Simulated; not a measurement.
# Angle-resolved view of the (001) face of hcp Re (8-atom slab), part 2 of 2

Aim: the bands that angle-resolved photoemission would see on the (001) face of hcp Re (8-atom slab), and the vacuum level. Spin–orbit coupling is left out of the bands unless a step names it.

DFT, PBEsol, plane-wave PAW, default files, scalar-relativistic.

So far, work function, upper face (eV): step 2 (relaxing the atoms) 5.01.

### 3. Bands by layer

The main run: bands along the zone's path, each state's share in the top and middle regions, the DOS and the planar potential.

File input.yaml:

```yaml
crystal:
  lattice:
    - [2.7608, 0.0, 0.0]
    - [-1.3804, 2.3909229348, 0.0]
    - [0.0, 0.0, 29.6037]
  atoms:
    - { symbol: Re, position: [0.3333333333, 0.6666666667, 0.7588305605] }
    - { symbol: Re, position: [0.6666666667, 0.3333333333, 0.6883784765] }
    - { symbol: Re, position: [0.3333333333, 0.6666666667, 0.6108684157] }
    - { symbol: Re, position: [0.6666666667, 0.3333333333, 0.53764901] }
    - { symbol: Re, position: [0.3333333333, 0.6666666667, 0.46235099] }
    - { symbol: Re, position: [0.6666666667, 0.3333333333, 0.3891315843] }
    - { symbol: Re, position: [0.3333333333, 0.6666666667, 0.3116215235] }
    - { symbol: Re, position: [0.6666666667, 0.3333333333, 0.2411694395] }
kpoints:
  mp_grid: { grid: [18, 18, 1] }
scf:
  occupations: { method: fermi_dirac, width: 0.05 }
  n_extra_bands: 8
hamiltonian:
  xc: pbesol
  pseudopotentials: { kind: paw }
output:
  forces: true
  write_potential: true
  volumetric_format: []
  efg: { contact_densities: true }
  dos:
    projected: true
    de: 0.05
    e_range: [-30, 12]
    method: { smearing: { sigma: 0.15, scheme: gaussian } }
  eigenstates:
    kpoints:
      - [0.33333333, 0.33333333, 0.0]
      - [0.31666667, 0.31666667, 0.0]
      - [0.3, 0.3, 0.0]
      - [0.28333333, 0.28333333, 0.0]
      - [0.26666667, 0.26666667, 0.0]
      - [0.25, 0.25, 0.0]
      # [... 40 more points ...]
      - [0.36666667, 0.26666667, 0.0]
      - [0.35, 0.3, 0.0]
    e_range: [-8.0, 4.0]
    unfold:
      supercell_matrix: [[1, 0, 0], [0, 1, 0], [0, 0, 1]]
      layers:
        axis: 3
        edges: [0.106052, 0.350376, 0.390792, 0.609208, 0.649623, 0.893948]
```

Command:

```bash
$ dft run input.yaml --threads 4 --pin off --max-ram 12288MiB --backend cpu --events-out ev --progress --plain --runs-dir out
```

Numbers of over 12 decimals in the logs are rounded to 6 here.

The log of the run:

```text
[...]
Re: output.efg is read without spin–orbit coupling, which moves field gradients at and beside such atoms by some per cent and up to a factor of two; PAW files take it under magnetization.noncollinear and magnetization.spin_orbit
[...]
Crystal: 8 atoms, lattice volume = 195.410 Å³
Basis set: ecut = 420 eV, 3813 PW (Γ), exchange–correlation on 40×40×400 points (8 copies of the dense FFT grid, shifted against one another)
Bands: 68, of which v1, the nominal top of the filled ones, is band 60 counted from 1 (59 counted from 0)
Symmetry: 12 space group operations
[...]
k-points: 37 of 324
[...]
SCF iter   1: F=—  HF=-85895.609763 eV  |F-HF|=—  |Δ(HF+E_count)|=         —  Δρ=1.09e-2  dr2=4.43e0  ethr=1.77e-3  ⟨swp⟩=8.6  Hψ=11996  notcnv=0  defer=1
[...]
SCF iter   8: F=-85895.531411 eV  HF=-85895.531411 eV  |F-HF|=1.69e-8  |Δ(HF+E_count)|=   1.86e-7  Δρ=5.06e-6  dr2=4.65e-8  ethr=8.33e-11  ⟨swp⟩=15.2  Hψ=24694  notcnv=0
the search or the solves at the SCF's close seem to have found levels that the self-consistency loop had missed (the run counts 1). By its estimate they hold 1.95e-10 electrons. The energies and the density leave them out; if the run goes on with those levels, later outputs use occupations computed again with them
SCF 1 converged in 8 iterations: F = -85895.531411 eV  dr2 = 4.65e-8
[...]
NSCF: frozen V_eff on 48 k-points
[...]
SCF converged after 8 iterations
Free energy (F): -85895.531411 eV
[...]
Internal energy: -85895.481577 eV  (E = F + TS)
E sigma→0 (E₀):  -85895.506494 eV
Entropy (-TS):   -0.049834 eV (-6.229 meV/atom)
Fermi energy:    12.364653 eV
[...]
--- Forces (eV/Å), atoms counted from 1 ---
  atom   1  Re    -0.00000000     0.00000000    -0.02897355
  atom   2  Re    -0.00000000    -0.00000000    -0.01495308
  atom   3  Re    -0.00000000     0.00000000     0.05833667
  atom   4  Re     0.00000000    -0.00000000     0.39205397
  atom   5  Re     0.00000000     0.00000000    -0.39205397
  atom   6  Re    -0.00000000    -0.00000000    -0.05833667
  atom   7  Re     0.00000000     0.00000000     0.01495308
  atom   8  Re     0.00000000    -0.00000000     0.02897355
  max |Σ_I F_I| component: 1.97e-17 eV/Å
--- PAW observables at the nuclei: V_zz in 10²¹ V/m², potentials from the cell's mean, atoms counted from 1 ---
  atom   1  Re V_zz =   +36.926987   η = 0.0000   by run symmetry: allowed
            electrostatic potential = -15129.997079 V   contact ρ = 9531550.127304 e/Å³
  atom   2  Re V_zz =    -4.692725   η = 0.0000   by run symmetry: allowed
            electrostatic potential = -15130.068097 V   contact ρ = 9531524.672677 e/Å³
  atom   3  Re V_zz =    -3.010369   η = 0.0000   by run symmetry: allowed
            electrostatic potential = -15130.029821 V   contact ρ = 9531525.653167 e/Å³
  atom   4  Re V_zz =   -10.572320   η = 0.0000   by run symmetry: allowed
            electrostatic potential = -15130.104935 V   contact ρ = 9531527.526736 e/Å³
  atom   5  Re V_zz =   -10.572320   η = 0.0000   by run symmetry: allowed
            electrostatic potential = -15130.104935 V   contact ρ = 9531527.526736 e/Å³
  atom   6  Re V_zz =    -3.010369   η = 0.0000   by run symmetry: allowed
            electrostatic potential = -15130.029821 V   contact ρ = 9531525.653167 e/Å³
  atom   7  Re V_zz =    -4.692725   η = 0.0000   by run symmetry: allowed
            electrostatic potential = -15130.068097 V   contact ρ = 9531524.672677 e/Å³
  atom   8  Re V_zz =   +36.926987   η = 0.0000   by run symmetry: allowed
            electrostatic potential = -15129.997079 V   contact ρ = 9531550.127304 e/Å³
--- Band table (eV; the first three rows and the last of 37) ---
  k-point 0: bands = [... 56 lower, 11.1257, 11.1257, 11.3539, 11.3539, 11.5473, 11.5473, 11.9022, 12.7891, ... 4 higher]
  k-point 1: bands = [... 56 lower, 11.2136, 11.2560, 11.3202, 11.4240, 11.4444, 11.6464, 11.9396, 12.6076, ... 4 higher]
  k-point 2: bands = [... 56 lower, 11.2690, 11.4455, 11.4580, 11.5335, 11.6860, 11.7829, 11.9279, 12.0537, ... 4 higher]
  k-point 36: bands = [... 56 lower, 10.8460, 12.2669, 12.2873, 12.3888, 12.9967, 13.8447, 14.7530, 14.8999, ... 4 higher]
```

The job ended after 21 s (4 threads of Arm Neoverse V1, shared host; peak memory 0.92 GiB).

Numbers from this step:

* free energy: -85895.5314 eV
* energy at zero smearing: -85895.5065 eV
* smearing term TS: 0.04983 eV
* Fermi energy: 12.36 eV
* zero of energy: Fermi level
* share of occupied states in no projected shell: 0.0211 of the occupied states in the window
* DOS at the Fermi level: 6.075 states/eV/cell
* work function, upper face: 5.040 eV
* work function, lower face: 5.040 eV

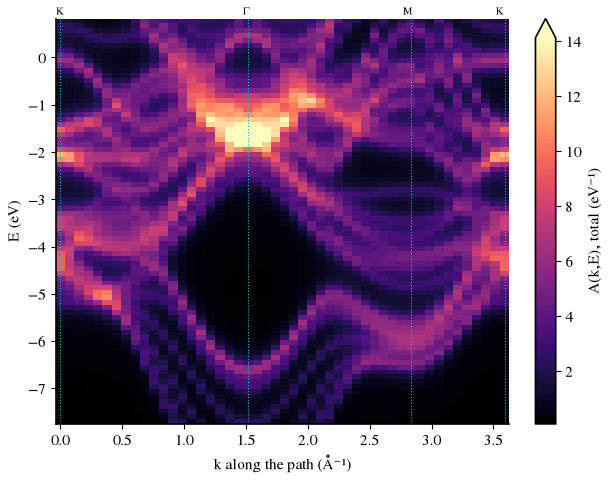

A(k,E), total over k along the path and E. Zero: Fermi level.

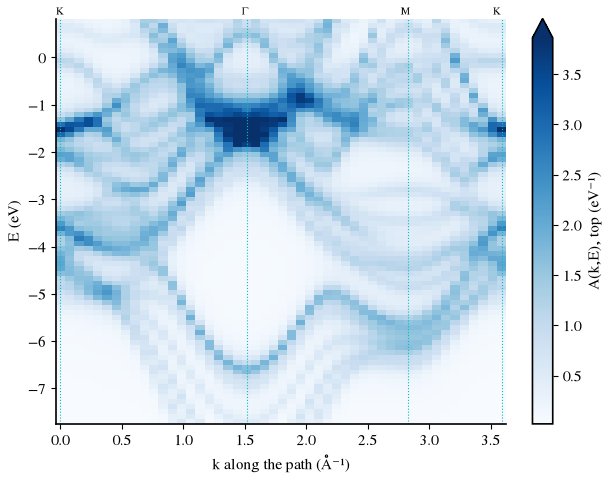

A(k,E), top over k along the path and E. Zero: Fermi level.

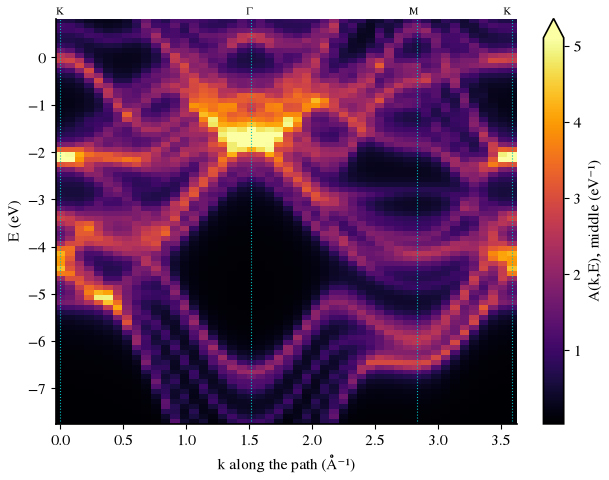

A(k,E), middle over k along the path and E. Zero: Fermi level.

Peaks of A(k,E) at the labelled points: for each region the eleven nearest the zero at most, each over 6 % of that point's highest, and the highest may be left out; weight and spread sum the levels within three half widths or 0.3 eV, so near peaks share levels. Peaks of the spectral function, the first 40 of 55 rows:

```csv
point,weight on,E (eV),A (1/eV),weight near the peak,rms spread of levels (eV)
K,total,-4.84,4.167,5,0.274
K,total,-4.46,9.715,9,0.244
K,total,-4.3,9.687,8,0.175
K,total,-3.56,7.767,5,0.122
K,total,-2.08,12.33,6,0.051
K,total,-1.54,9.531,4,0.012
K,total,-0.06,6.057,3,0.053
K,total,0.62,2.655,1,0
K,top,-4.86,1.1,1.028,0.243
K,top,-4.32,2.124,1.589,0.17
K,top,-3.6,2.661,1.692,0.194
K,top,-2.06,2.154,0.988,0.061
K,top,-1.54,4.289,1.946,0.012
K,top,-0.08,1.115,0.496,0.035
K,top,0.62,0.568,0.212,0
K,middle,-5.16,1.681,0.799,0.126
K,middle,-4.48,4.405,3.391,0.197
K,middle,-4.16,4.226,3.695,0.183
K,middle,-3.4,2.853,1.425,0.076
K,middle,-2.1,5.933,2.911,0.039
K,middle,-0.04,2.79,1.44,0.056
K,middle,0.62,1.116,0.425,0
Γ,total,-6.62,6.448,4,0.158
Γ,total,-1.72,20.99,14,0.152
Γ,total,0.44,6.554,4,0.181
Γ,top,-6.6,1.853,1.044,0.143
Γ,top,-1.7,5.155,3.547,0.156
Γ,top,-1.44,4.366,4.901,0.261
Γ,top,-0.5,0.909,0.468,0.177
Γ,top,0.48,1.518,0.987,0.182
Γ,middle,-6.66,2.158,1.355,0.151
Γ,middle,-1.74,8.132,5.499,0.179
Γ,middle,-0.84,3.391,2.514,0.253
Γ,middle,0.42,2.717,1.489,0.172
M,total,-3.48,2.983,2,0.17
M,total,-2.8,2.59,1,0
M,total,-1.7,4.32,3,0.144
M,total,-0.94,4.656,4,0.225
M,total,-0.5,5.731,5,0.258
M,total,-0.2,5.479,4,0.159
```

The DOS has structure finer than the step of the table below, so its rows give means over 1 eV, whole bins alone (the curve runs from -11.5 to 0.475 eV). Peaks (eV: height): total -5.3: 8.74, -3.6: 8.63, -2.0: 10.7, -1.3: 13.5; Re 5d -5.1: 7.09, -3.7: 8.00, -2.1: 9.77, -1.3: 12.3; Re 6s -8.2: 0.741, -6.1: 2.00, -1.0: 0.745; Re 6p* -3.2: 0.258, -0.2: 0.649.

* holds the states left over by the projection beside any projected weight of its own. Table of DOS by E, zero at the Fermi level; means over each step; values in states/eV/cell:

```csv
E (eV),total,Re 5d,Re 6s,Re 6p*
-11,0,0,0,0
-10,0.0385,3.4e-5,0.0382,2.5e-4
-9,0.342,0.00389,0.332,0.00607
-8,0.721,0.0405,0.659,0.0212
-7,1.55,0.428,1.08,0.0446
-6,5.72,3.95,1.68,0.0922
-5,7.38,6.24,1.01,0.131
-4,7.57,6.95,0.424,0.192
-3,6.80,6.12,0.468,0.211
-2,9.33,8.58,0.475,0.277
-1,12.1,11.0,0.683,0.494
```

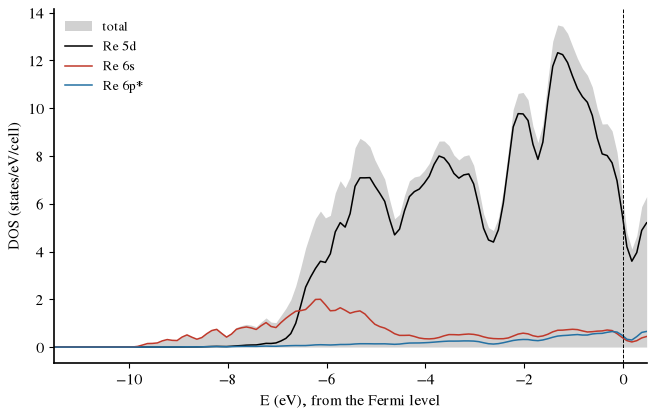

DOS, plotted against E.

This run's widths, added to any smearing of the DOS itself: Gaussian 0.2 eV, Lorentzian 0.05 eV. Intensity against binding energy, zero at the Fermi level; values in % of the maximum within 13 eV:

```csv
binding energy (eV),21.2 eV,40.8 eV,900 eV,1486.7 eV,9251.7 eV
-1,0.474,0.437,0.484,0.486,0.496
0,26.6,23.9,27.3,27.4,28.1
1,91.9,88.4,92.8,93.0,93.6
2,74.9,65.1,77.1,77.8,78.5
3,51.4,44.1,53.2,53.7,54.8
4,55.6,48.4,57.2,57.6,58.0
5,53.1,47.0,55.1,55.5,58.2
6,30.1,25.0,33.0,33.4,39.9
7,2.34,1.90,3.52,3.60,7.53
8,0.480,0.401,1.13,1.16,3.44
9,0.165,0.138,0.566,0.586,2.01
10,0.0767,0.0673,0.0949,0.0963,0.156
11,0.0546,0.0483,0.0590,0.0595,0.0707
```

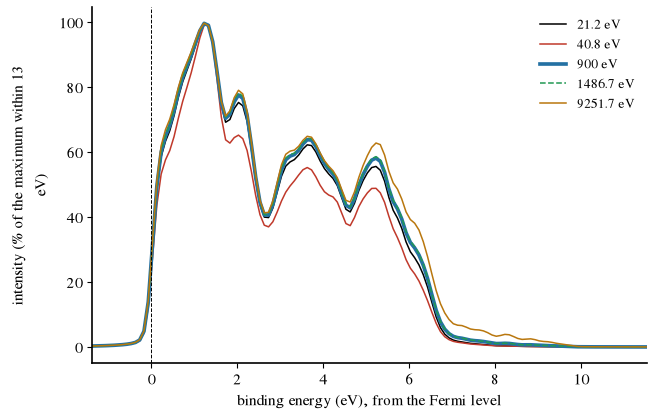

Intensity, plotted against binding energy.

Maxima picked by a test of local sharpness, so broad peaks and shoulders can be missing; peaks within 0.45 eV of a curve's cut are left out. Valence peaks, by row:

```csv
photon energy (eV),binding energy (eV),height (% of the maximum within 13 eV),main shell,its share (%)
21.2,5.2,55.74,Re 5d,99.75
21.2,3.65,62.47,Re 5d,99.81
21.2,2.05,75.49,Re 5d,99.8
21.2,1.25,100,Re 5d,99.78
40.8,5.2,49.09,Re 5d,99.82
40.8,3.65,55.32,Re 5d,99.89
40.8,2,65.33,Re 5d,99.88
40.8,1.3,100,Re 5d,99.89
900,5.2,58.24,Re 5d,97.13
900,3.65,64.08,Re 5d,98.96
900,2.05,77.83,Re 5d,98.95
900,1.25,100,Re 5d,98.93
1487,5.2,58.68,Re 5d,97.05
1487,3.65,64.54,Re 5d,98.92
1487,2.05,78.49,Re 5d,98.91
1487,1.25,100,Re 5d,98.88
9252,5.25,63,Re 5d,87.98
9252,3.65,65.09,Re 5d,95.66
9252,2.05,79.29,Re 5d,95.67
9252,1.25,100,Re 5d,95.51
```

The planar mean, electrostatic potential oscillates, so the rows of the table below give means over windows of 2.22 Å about each position, cut where the curve ends. Its maxima inside the range that stand out by 2 % of the span (Å: eV): 8.1: -3.51, 10.4: -1.45, 12.6: -2.57, 14.8: -2.06, 17.0: -2.57, 19.2: -1.45, 21.5: -3.51. Its minima: 7.1: -24.1, 9.2: -24.3, 11.5: -24.3, 13.6: -24.1, 16.0: -24.1, 18.1: -24.3, 20.4: -24.3, 22.5: -24.1.

From the Fermi level. Table of planar mean, electrostatic potential by z; means over each step:

| z (Å) | planar mean, electrostatic potential (eV) |
| --- | --- |
| 1.11 | 5.04 |
| 3.33 | 5.03 |
| 5.55 | 0.994 |
| 7.77 | -14.4 |
| 9.99 | -12.6 |
| 12.21 | -13.8 |
| 14.43 | -13.2 |
| 16.65 | -13.8 |
| 18.87 | -12.6 |
| 21.09 | -14.6 |
| 23.31 | -7.92 |
| 25.53 | 4.95 |
| 27.75 | 5.04 |

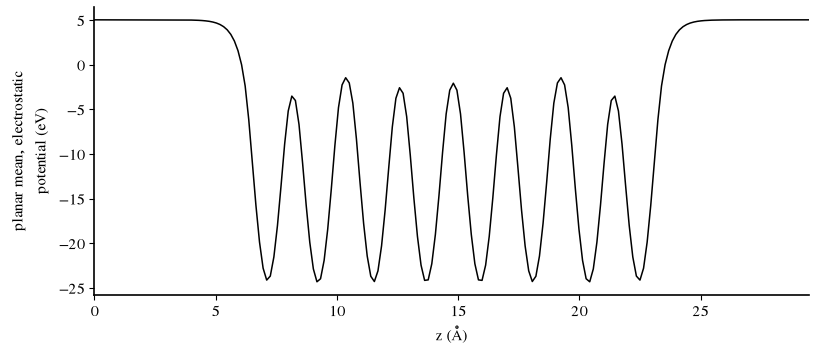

Planar mean, electrostatic potential against z.

Shapes are the site's partial DOS without matrix elements, which overweights lines from ligand s bands. Table of intensity, Re L-beta5 by emission energy less the core level's binding energy, zero at the Fermi level; read off at these points:

| emission energy less the core level's binding energy (eV) | intensity, Re L-beta5 (% of the unpolarised maximum) |
| --- | --- |
| -11.0 | 13.8 |
| -10.0 | 18.0 |
| -9.0 | 24.4 |
| -8.0 | 33.9 |
| -7.0 | 47.6 |
| -6.0 | 64.2 |
| -5.0 | 80.0 |
| -4.0 | 91.8 |
| -3.0 | 98.6 |
| -2.3 | 100.0 |
| -2.0 | 99.4 |
| -1.0 | 91.0 |
| 0.0 | 72.9 |
| 1.0 | 52.6 |

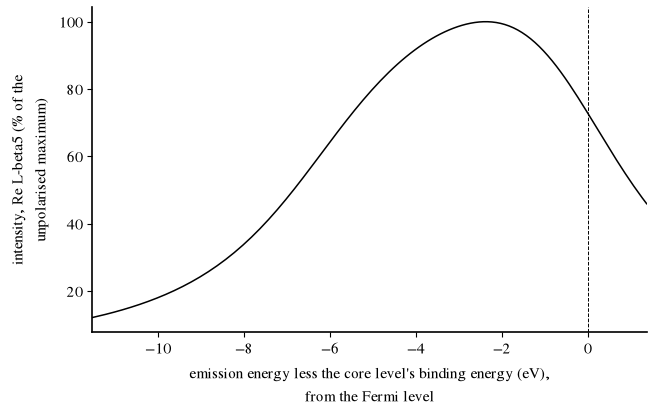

Intensity, Re L-beta5, plotted against emission energy less the core level's binding energy.

Sums over each group's atoms; left-over states aren't shared out by site. Site centres, by row:

| group | element | shell | occupied states | centre of occupied part (eV) | centre up to the window's top (eV) |
| --- | --- | --- | --- | --- | --- |
| layer 1 | Re | 6s | 0.9535 | -4.24 | -4.071 |
| layer 1 | Re | 5d | 5.885 | -2.48 | -2.343 |
| layer 2 | Re | 6s | 0.8631 | -5.455 | -5.346 |
| layer 2 | Re | 5d | 5.856 | -3.029 | -2.901 |
| layer 3 | Re | 6s | 0.8855 | -5.253 | -5.167 |
| layer 3 | Re | 5d | 5.873 | -2.902 | -2.734 |
| middle | Re | 6s | 1.752 | -5.325 | -5.222 |
| middle | Re | 5d | 11.78 | -2.944 | -2.793 |
| other layers | Re | 6s | 2.702 | -4.96 | -4.832 |
| other layers | Re | 5d | 17.61 | -2.803 | -2.658 |

Recipe: projected DOS times atomic cross section and asymmetry factor (unpolarised light, 54.7° from the beam), occupied states only, Fermi edge at 300 K, a Lorentzian width of 0.05 eV growing by 0 eV per eV of binding energy, and a resolution of 0.2 eV. Each atom is damped by exp[−depth/(λ cos θ)], θ = 30° from the normal, λ from the universal curve. Curves are cut 10 eV under the photon energy, above any shell that the free atom's threshold puts out of reach, or at the lower edge of the window: 11.2 eV at 21.2 eV, 11.6 eV at 40.8 eV, 11.6 eV at 900 eV, 11.6 eV at 1486.7 eV and 11.6 eV at 9251.7 eV. A star in tables and legends marks shells that hold the states left over by the projection (2.1 % of the filled ones), a stand-in for orbitals that the files don't project on. Matrix elements of the solid and inelastic losses aren't modelled, nor non-dipole terms, which matter above 3 keV.

Share of each shell in the spectrum's area (%), by photon energy:

```csv
shell,21.2 eV,40.8 eV,900 eV,1486.7 eV,9251.7 eV
Re 6s,0.1,0.1,2.2,2.3,9.3
Re 5d,99.7,99.8,97.6,97.5,90.1
```

Cross sections used, in Mb an electron:

```csv
shell,21.2 eV,40.8 eV,900 eV,1486.7 eV,9251.7 eV
Re 6s,0.043,0.013,5.8e-4,2.6e-4,1.0e-5
Re 5d,5.4,2.1,0.0038,0.0017,1.5e-5
```

Regions along c: top from 19.2 to 26.5 Å, middle from 11.6 to 18.0 Å.

States with weight above 0.08 nearest the zero at K of the zone, within the window kept, -7.9 to 0.8 eV (levels that the program groups as degenerate share a row):

```
E (eV)  weight, total  weight, top  weight, middle
 -2.15           2.00         0.47            0.98
 -2.09           2.00         0.03            1.56
 -2.02           2.00         0.48            0.37
 -1.54           1.00         0.47            0.02
 -1.54           1.00         0.48            0.02
 -1.52           2.00         1.00            0.00
 -0.10           1.00         0.20            0.32
 -0.08           1.00         0.24            0.40
  0.02           1.00         0.05            0.71
  0.63           1.00         0.21            0.42
```

States with weight above 0.08 nearest the zero at Γ of the zone, within the window kept, -7.9 to 0.8 eV (levels that the program groups as degenerate share a row):

```
E (eV)  weight, total  weight, top  weight, middle
 -1.67           2.00         0.38            0.83
 -1.47           2.00         0.57            0.59
 -1.40           1.00         0.35            0.24
 -1.37           1.00         0.36            0.21
 -1.24           2.00         0.72            0.54
 -1.01           2.00         0.63            0.39
 -0.82           2.00         0.24            1.12
 -0.46           1.00         0.23            0.46
  0.42           2.00         0.25            1.14
  0.51           1.00         0.43            0.07
```

States with weight above 0.08 nearest the zero at M of the zone, within the window kept, -7.9 to 0.8 eV (levels that the program groups as degenerate share a row):

| E (eV) | weight, total | weight, top | weight, middle |
| --- | --- | --- | --- |
| -1.70 | 1.00 | 0.32 | 0.26 |
| -1.52 | 1.00 | 0.34 | 0.18 |
| -1.01 | 1.00 | 0.34 | 0.32 |
| -0.89 | 1.00 | 0.33 | 0.23 |
| -0.52 | 1.00 | 0.08 | 0.66 |
| -0.49 | 1.00 | 0.23 | 0.30 |
| -0.21 | 1.00 | 0.34 | 0.25 |
| -0.17 | 1.00 | 0.19 | 0.47 |
| 0.55 | 1.00 | 0.22 | 0.46 |
| 0.67 | 1.00 | 0.24 | 0.44 |

The largest force component on a free atom is 0.058 eV/Å, a little over the usual target of 0.03 eV/Å. At the Fermi level the DOS is 6.08 states/eV a cell, and on the broadened curves Re 5d holds 86 % of the total there.

### 4. Results

| Quantity | Value |
| --- | --- |
| work function | 5.04 eV |
| states held at the top | -1.52 eV at K (50 % on each face); -1.54 eV at K (48 % on each face); -1.54 eV at K (48 % on each face) |
| Re 5d centre of the filled part above −10 eV, from the plotted curve, middle | -2.94 eV |
| Re 5d centre of the filled part above −10 eV, from the plotted curve, layer 3 | -2.89 eV |
| Re 5d centre of the filled part above −10 eV, from the plotted curve, layer 1 | -2.47 eV |

In words: The Fermi level of the (001) face of hcp Re (8-atom slab) lies 5.04 eV below the vacuum. 3 levels of weight over 0.3 between −3.0 and 0.8 eV at the labelled points keep to the outer layers (over 36 % in the top region, under 6 % in the middle), as surface states do (in so thin a slab a quantum-well level with a node in the middle can look the same); of these the nearest to the zero is at -1.52 eV (K). At 21.2 eV the valence spectrum has its highest listed peaks within 10.8 eV at 1.2 eV (Re 5d), 2.0 eV (Re 5d), 3.6 eV (Re 5d) and 5.2 eV (Re 5d). At 1486.7 eV the valence spectrum has its highest listed peaks within 11.2 eV at 1.2 eV (Re 5d), 2.0 eV (Re 5d), 3.6 eV (Re 5d) and 5.2 eV (Re 5d). The shell named is the one with most of the intensity, cross sections included, not always the one with most states there. Small or evenly spaced maxima in the DOS and spectra can be ripples of the k-mesh or the slab's few quantum-well levels. Spin–orbit coupling is left out, which matters for the heavy atoms here.

[Logs are printed without paths, hosts, clocks, repeated set-up lines and the standing remarks that a program may print on its own settings, such as how far it seeks lower states.]

[Hosts, paths, dates, database ids (printed as entryN), source tags and the programs' standing remarks are cut or masked in the printed files.]

[Maps of the electrostatic potential energy from the program leave out the sawtooth potential of an applied field or a dipole correction, so their vacuum need not be flat; work functions include it.]
